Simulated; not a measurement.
# Si₂N₂O: the ¹⁷O central transition at 7.05 and 14.1 T

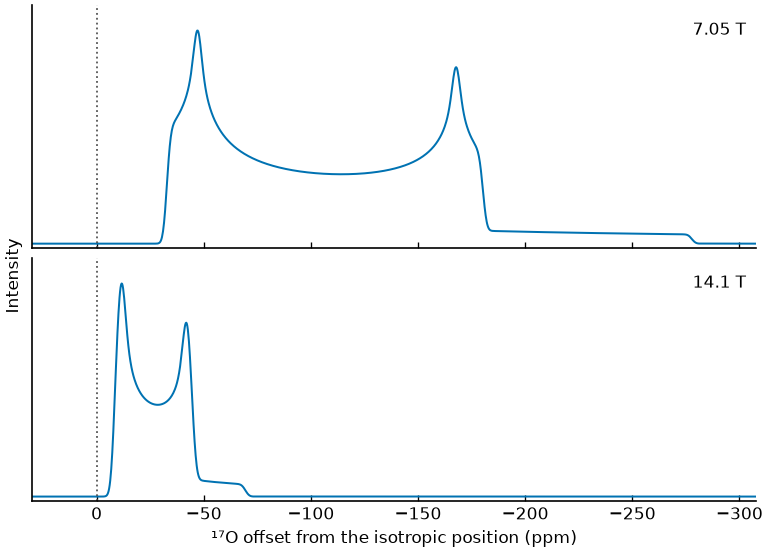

Si₂N₂O (space group Cmc2₁, No. 36). The field gradients at the nuclei come from a PBEsol calculation by the program. ¹⁷O has spin 5/2. Drawn is its central transition under fast spinning, to second order in the quadrupolar coupling, with 3.4 ppm of broadening; dotted lines mark the isotropic shift.

```
site                       neighbours  atoms in the computed cell  C_Q (MHz)     η
   O  the bridge Si–O–Si (angle 147°)                           2       5.54  0.09
```

One site gives one such line: its steps and horns come from crystallites in all orientations, not from several sites. In silica, couplings of ¹⁷O computed this way come out about a tenth above measured ones. The second-order effect pulls the line to the right of its isotropic position, the centre of gravity of O by 111.3 ppm at 7.05 T and by 27.8 ppm at 14.1 T. In ppm it falls with the square of the field, so the width shrinks by the same factor, 4.0.

The run (SCF and fields at the nuclei, PBEsol, Si2N2O, 10 atoms, k-mesh 4×4×4, cutoff 420 eV) took 5.5 s on 4 threads of Arm Neoverse V1, shared host.
